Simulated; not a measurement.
**MoTe$_{2}$: single-point calculation**

System: MoTe$_{2}$ (P6₃/mmc, 6 atoms in the cell).
Method: DFT PBE, scalar-relativistic, plane waves, PAW, no spin polarisation.

The structure derives from a Materials Project entry. Figures and captions count atoms from 1; the log counts them from 0 in places.

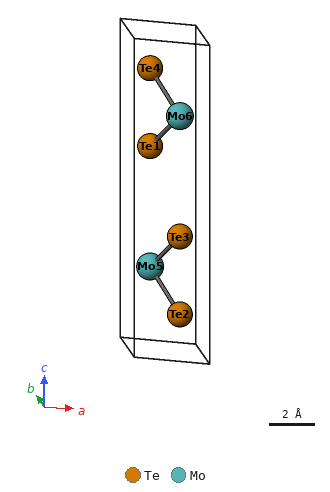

Figure 1. The structure as given in the input (ball-and-stick view of the cell of the calculation, seen slightly off an axis; atoms are numbered from 1 in the order of the input).

**Input file**
```yaml
crystal:
  lattice:
    - [3.56565456, 0.0, 0.0]
    - [-1.78282728, 3.08794743, 0.0]
    - [0.0, 0.0, 14.64777841]
  atoms:
    - { symbol: Te, position: [0.33333333, 0.66666667, 0.62782269] }
    - { symbol: Te, position: [0.66666667, 0.33333333, 0.12782269] }
    - { symbol: Te, position: [0.66666667, 0.33333333, 0.37217731] }
    - { symbol: Te, position: [0.33333333, 0.66666667, 0.87217731] }
    - { symbol: Mo, position: [0.33333333, 0.66666667, 0.25] }
    - { symbol: Mo, position: [0.66666667, 0.33333333, 0.75] }
basis:
  ecutwfc: 420
kpoints:
  mp_grid: { grid: [6, 6, 2] }
hamiltonian:
  xc: pbe
scf:
  occupations: { method: gaussian, width: 0.1 }
output:
  forces: true
  stress: true
  eigenvalues: true
```

Run as:
```bash
dft run input.yaml --threads 8 --pin off --max-ram 20480MiB --backend cpu --events-out ev --progress --plain --runs-dir out
```

**The program's output**
```
Engine: dft, x86_64-unknown-linux-gnu
Pseudopotentials: kind: paw
Pseudopotential: Te, paw, valence charge 16, recommended cutoff 420 eV (normal), Te.paw
Pseudopotential: Mo, paw, valence charge 14, recommended cutoff 420 eV (normal), Mo.paw
Functional definition: PBE
  parameter kappa = 0.804
  parameter beta = 0.06672455060314922
  exchange = pbe_x(kappa = kappa, mu = beta*pi^2/3)
  correlation = pbe_c(beta = beta)
Crystal: 6 atoms, lattice volume = 161.280 Å³
Basis set: ecut = 420 eV, 3151 PW (Γ), exchange–correlation on 48×48×200 points (8 copies of the dense FFT grid, shifted against one another)
Bands: 56, of which v1, the nominal top of the filled ones, is band 46 counted from 1 (45 counted from 0)
Symmetry: 24 space group operations
Space group: P63/mmc (ITA 194), of the structure as read, at distance tolerance 5.4e-5 Å
k-points: 14 of 72
Non-local potential: Te, projectors of the file, l = 0: 2, l = 1: 2, l = 2: 2, l = 3: 2
Non-local potential: Mo, projectors of the file, l = 0: 3, l = 1: 2, l = 2: 2, l = 3: 1
PAW form: soft (Blöchl's): semilocal exchange-correlation on the pseudo side does not see the compensation charge
PAW one-centre angular grid: Te, 590 points (default); XC on 64 Gauss nodes
PAW one-centre angular grid: Mo, 590 points (default); XC on 64 Gauss nodes
Initial density: superposition of atomic densities (neutral atoms: chi_scale 0, normalization atom), corrected by the library's trained network
Initial wavefunctions: pseudopotential atomic-orbital guess
Functional: x = pbe(κ = 0.804, μ = 0.2195149727645171), c = pbe(β = 0.06672455060314922)
SCF iter   1: F=—  HF=-37833.454900 eV  |F-HF|=—  |Δ(HF+E_count)|=         —  Δρ=4.18e-3  dr2=1.03e-2  ethr=1.77e-3  ⟨swp⟩=7.1  Hψ=2998  notcnv=0
preconditioner: auto → Resta (q_TF=auto, 2.485 Å⁻¹)  ε∞=6.7  [insulator: Δε(μ)=0.945 eV  Ē_g=7.326 eV  σ=0.100 eV  W_gap=1.00  n_scr=52 (ndim 8)  ℏωp=17.5 eV  f_vac=0.060  D(μ)=0.00/eV (n_scr^D=0)  ε∞_Penn≈6.7]
SCF iter   2: F=—  HF=-37833.462847 eV  |F-HF|=—  |Δ(HF+E_count)|=   7.95e-3  Δρ=2.42e-3  dr2=3.30e-3  ethr=1.11e-5  ⟨swp⟩=2.0  Hψ=1168  notcnv=0
SCF iter   3: F=—  HF=-37833.466719 eV  |F-HF|=—  |Δ(HF+E_count)|=   3.87e-3  Δρ=9.71e-4  dr2=2.75e-3  ethr=3.58e-6  ⟨swp⟩=2.0  Hψ=987  notcnv=0
automatic band count: iteration 3 solves 54 bands in place of 56: the levels show a gap, and the empty bands left out lie too high to hold charge; the band table lists the bands solved (type scf.n_extra_bands for more)
SCF iter   4: F=—  HF=-37833.466818 eV  |F-HF|=—  |Δ(HF+E_count)|=   9.91e-5  Δρ=1.33e-4  dr2=3.46e-5  ethr=2.99e-6  ⟨swp⟩=2.0  Hψ=904  notcnv=0
SCF iter   5: F=—  HF=-37833.466869 eV  |F-HF|=—  |Δ(HF+E_count)|=   5.12e-5  Δρ=5.41e-5  dr2=6.04e-6  ethr=3.76e-8  ⟨swp⟩=2.0  Hψ=969  notcnv=0
SCF iter   6: F=—  HF=-37833.466880 eV  |F-HF|=—  |Δ(HF+E_count)|=   1.07e-5  Δρ=1.35e-5  dr2=6.53e-7  ethr=6.56e-9  ⟨swp⟩=2.1  Hψ=990  notcnv=0
SCF iter   7: F=-37833.466880 eV  HF=-37833.466880 eV  |F-HF|=2.27e-8  |Δ(HF+E_count)|=   4.17e-7  Δρ=4.95e-6  dr2=8.23e-8  ethr=1.09e-10  ⟨swp⟩=7.4  Hψ=2935  notcnv=0
SCF 1 converged in 7 iterations: F = -37833.466880 eV  dr2 = 8.23e-8
  greatest PAW one-centre occupation: 0.998 electrons in one spin orbital (limit 2), on the Mo atom at site 5 (counted from 0), in its partial waves of l = 0
```

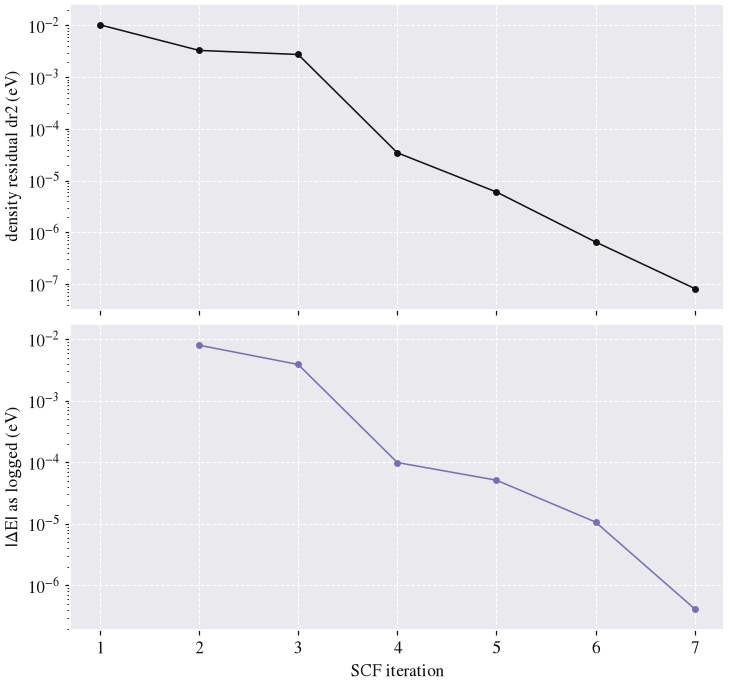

Figure 2. Convergence of the self-consistent field: density residual dr2 and size of the energy change against the SCF iteration. The residual falls at every step.

```
SCF converged after 7 iterations
Free energy (F): -37833.466880 eV
Harris-Foulkes:  -37833.466880 eV  (|F-HF|=2.27e-8)
Internal energy: -37833.466880 eV  (E = F + TS)
E sigma→0 (E₀):  -37833.466880 eV
Fermi energy:    11.616874 eV
--- Per-component energies (eV) ---
  E_band       = -1254.261968
  E_kinetic    = 1606.567634
  E_local      = -8437.383437  (includes V_loc(G=0)·N_el)
  E_nonlocal   = -952.730025
  E_hartree    = 4607.450701
  E_xc         = -864.535466
  E_vxc        = -875.226612  (∫ρ·V_xc dr)
  E_paw        = -25053.880889  (= ΣΔE_a)
  E_vpaw       = -1810.380502  (= ΣTr[D̂ρ^β])
  E_aug_tail   = -0.000682  (compensation charges beyond the density's cutoff)
  E_ewald      = -8738.954717
  E_smearing   = -0.000000  (= −TS)
  E_closure    = 0.000000  (closes the sum)
  Σ components = -37833.466880   (vs F -37833.466880, Δ=0.00e0)
--- Forces (eV/Å), atoms counted from 1 ---
  atom   1  Te     0.00000000     0.00000000    -0.19306519
  atom   2  Te    -0.00000000    -0.00000000    -0.19306519
  atom   3  Te    -0.00000000    -0.00000000     0.19306519
  atom   4  Te     0.00000000     0.00000000     0.19306519
  atom   5  Mo    -0.00000000     0.00000000     0.00000000
  atom   6  Mo     0.00000000    -0.00000000    -0.00000000
  max |Σ_I F_I| component: 3.47e-18 eV/Å
--- Stress (GPa, compression-positive) ---
        0.260832      -0.000000      -0.000000
        0.000000       0.260832       0.000000
       -0.000000       0.000000       1.739667
  P = ⅓ Tr σ = 0.7538 GPa (7.538 kbar)
--- Band table (eV; the first three rows and the last of 14) ---
  k-point 0: bands = ["-49.6069", "-49.6069", "-25.4323", "-25.4323", "-25.4322", "-25.4322", "-25.4207", "-25.4207", "-25.4206", "-25.4206", "-25.3662", "-25.3662", "-25.3658", "-25.3658", "-25.3551", "-25.3551", "-25.3547", "-25.3547", "-25.3428", "-25.3422", "-25.3332", "-25.3325", "-23.7474", "-23.7474", "-23.6307", "-23.6307", "-23.6307", "-23.6307", "-1.5498", "-1.3881", "-0.6305", "-0.3666", "5.7146", "6.5603", "8.5657", "9.3633", "9.3633", "9.3711", "9.3711", "10.1446", "10.1446", "10.1622", "10.1622", "10.3663", "10.5768", "11.1530", "14.0574", "14.0574", "14.1240", "14.1240", "14.3151", "14.3151", "14.4459", "14.4459"]
  k-point 1: bands = ["-49.6069", "-49.6069", "-25.4323", "-25.4323", "-25.4323", "-25.4323", "-25.4207", "-25.4207", "-25.4207", "-25.4207", "-25.3660", "-25.3660", "-25.3660", "-25.3660", "-25.3549", "-25.3549", "-25.3549", "-25.3549", "-25.3425", "-25.3425", "-25.3328", "-25.3328", "-23.7473", "-23.7473", "-23.6307", "-23.6307", "-23.6307", "-23.6307", "-1.4788", "-1.4788", "-0.4898", "-0.4898", "6.0666", "6.0666", "9.3588", "9.3588", "9.3671", "9.3671", "9.3671", "9.3671", "10.1535", "10.1535", "10.1535", "10.1535", "11.0296", "11.0296", "14.0829", "14.0829", "14.0829", "14.0829", "14.3882", "14.3882", "14.3882", "14.3882"]
  k-point 2: bands = ["-49.6050", "-49.6050", "-25.4295", "-25.4294", "-25.4271", "-25.4270", "-25.4248", "-25.4247", "-25.4162", "-25.4162", "-25.3682", "-25.3678", "-25.3670", "-25.3667", "-25.3613", "-25.3609", "-25.3556", "-25.3551", "-25.3408", "-25.3404", "-25.3306", "-25.3301", "-23.7315", "-23.7315", "-23.6619", "-23.6619", "-23.6363", "-23.6363", "-1.1871", "-1.0295", "-0.3729", "-0.1300", "6.1080", "6.9293", "8.2837", "8.5788", "8.6193", "9.1054", "9.6496", "9.6703", "9.7061", "9.7358", "10.0244", "10.3833", "10.7952", "10.8128", "12.9696", "13.2089", "13.2819", "13.4398", "13.6244", "13.7996", "14.2782", "14.4539"]
  k-point 13: bands = ["-49.5983", "-49.5983", "-25.4355", "-25.4355", "-25.4157", "-25.4157", "-25.4104", "-25.4104", "-25.4100", "-25.4100", "-25.3845", "-25.3845", "-25.3725", "-25.3725", "-25.3601", "-25.3601", "-25.3598", "-25.3598", "-25.3365", "-25.3365", "-25.3220", "-25.3220", "-23.7340", "-23.7340", "-23.6923", "-23.6923", "-23.6772", "-23.6772", "0.7110", "0.7110", "0.9701", "0.9701", "6.6167", "6.6167", "6.7556", "6.7556", "7.3260", "7.3260", "7.8931", "7.8931", "8.4124", "8.4124", "9.3592", "9.3592", "11.0488", "11.0488", "12.1021", "12.1021", "12.9699", "12.9699", "13.5431", "13.5431", "14.8623", "14.8623"]
```

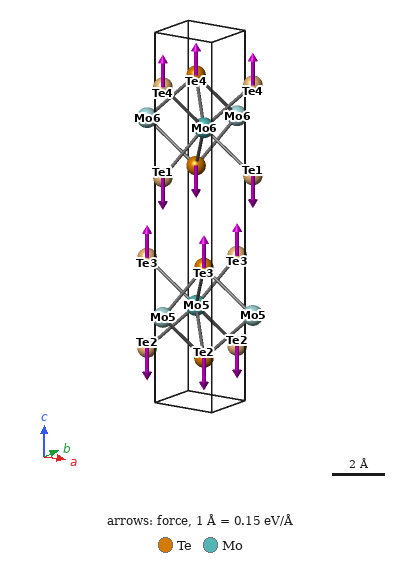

Figure 3. Forces on the atoms as pink arrows (ball-and-stick view of the cell of the calculation, seen slightly off an axis; neighbours outside the cell are drawn fainter; atoms are numbered from 1 in the order of the input). The largest act on all 4 Te atoms (0.19 eV/Å). The geometry is not a stationary point of this energy.

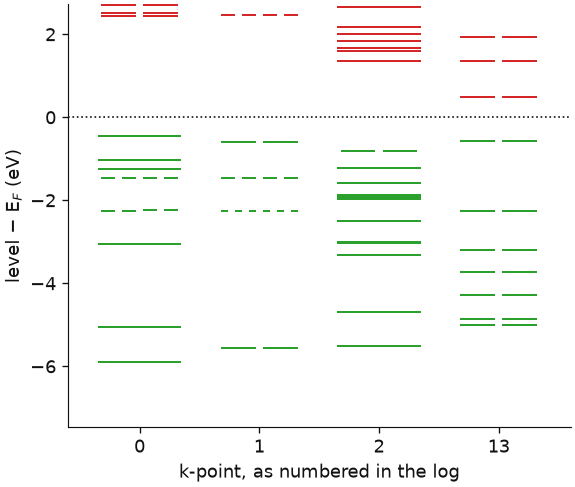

Figure 4. Kohn–Sham levels near the Fermi level (dotted) at the few k-points that the log prints; levels within 0.02 eV of each other stand side by side. Among these points the highest filled and lowest empty levels are 0.95 eV apart, which is the gap on the mesh.

**Results in brief**

- outcome: converged
- space group (tolerance 0.01 Å): P6₃/mmc (194)
- electrons treated: 92
- free energy: −37833.4669 eV
- Fermi energy: 11.617 eV
- gap on the k-point mesh: 0.95 eV
- pressure: 0.75 GPa
- largest force (length of the vector): 0.193 eV/Å
- hardware: 8 threads of Intel Xeon (Granite Rapids), 192 GiB of memory available, shared host
- wall time: 0.72 s (CPU time 3.9 s)
- peak memory: 0.75 GiB
